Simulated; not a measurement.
# KNiF₃: spin-wave dispersion

KNiF₃ in the cubic space group Pm3̄m, with a = 4.008 Å. Magnons computed with PBEsol with a Hubbard term (U − J = 6.0 eV on Ni, a chosen value on which the result depends), from exchange couplings between the atomic moments.

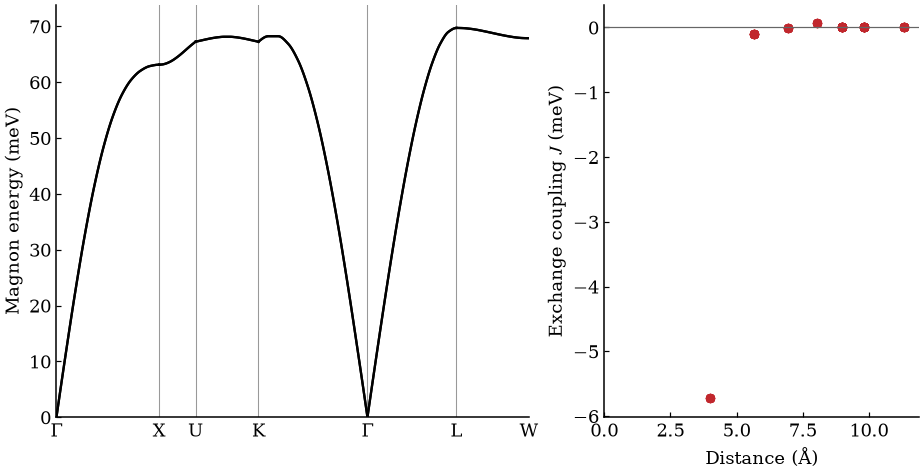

The order computed is antiferromagnetic, with moments of 1.72 μB on Ni. Of the magnetic orders that were compared for this material it has the lowest energy; the real crystal may still order differently. Two branches, one for each magnetic atom of the cell and coinciding, reach up to 69.7 meV, at L. From Γ towards X the energy starts out roughly in proportion to the wavevector, as it should in an antiferromagnet. The right-hand panel shows the strongest couplings. The largest, −5.7 meV between Ni atoms 4.01 Å apart, favours antiparallel moments. Energies are minus the sum of J e·e′ over all pairs, each counted twice, with unit vectors e. The energy of a magnon is set by couplings divided by the moment that turns. Here that is 1.9 μB an atom, more than the 1.7 μB inside the region counted as the atom: part of the spin density lies outside it. The path runs in the Brillouin zone of the magnetic cell, which is smaller than that of the crystal. The calculation knows no magnetic anisotropy, which would open a small gap at Γ.

The run (SCF, exchange couplings and bands, from a saved state, PBEsol+U, spin-polarised, KNiF3, 10 atoms, k-mesh 4×8×8, cutoff 420 eV) took 3.4 min on 4 threads of Arm Neoverse V2, shared host. The earlier runs whose files it reads are not counted.
